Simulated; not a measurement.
# Bands of Sn along high-symmetry lines, by shell

Sn in the cubic space group Fd3̄m; a = 6.467 Å. Calculated with the PBE functional (a plane-wave cutoff of 420 eV and 12 × 12 × 12 k-points). The size of the dots shows how much of each state lies on each shell, as shares of the weight projected on atoms.

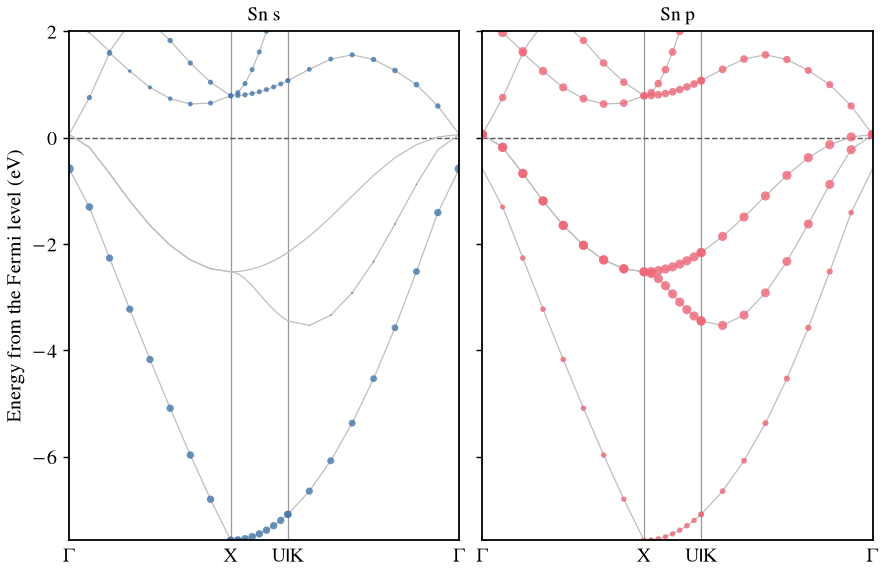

Within 0.3 eV of the Fermi level the states on these lines have 100 % of their weight on Sn p. No spin–orbit coupling is included, which for Sn changes the bands noticeably.

Run time: 1.3 s on 4 threads of AMD EPYC 9B14 (Zen 4), shared host (SCF and bands, PBE, Sn, 2 atoms, k-mesh 12×12×12, cutoff 420 eV).
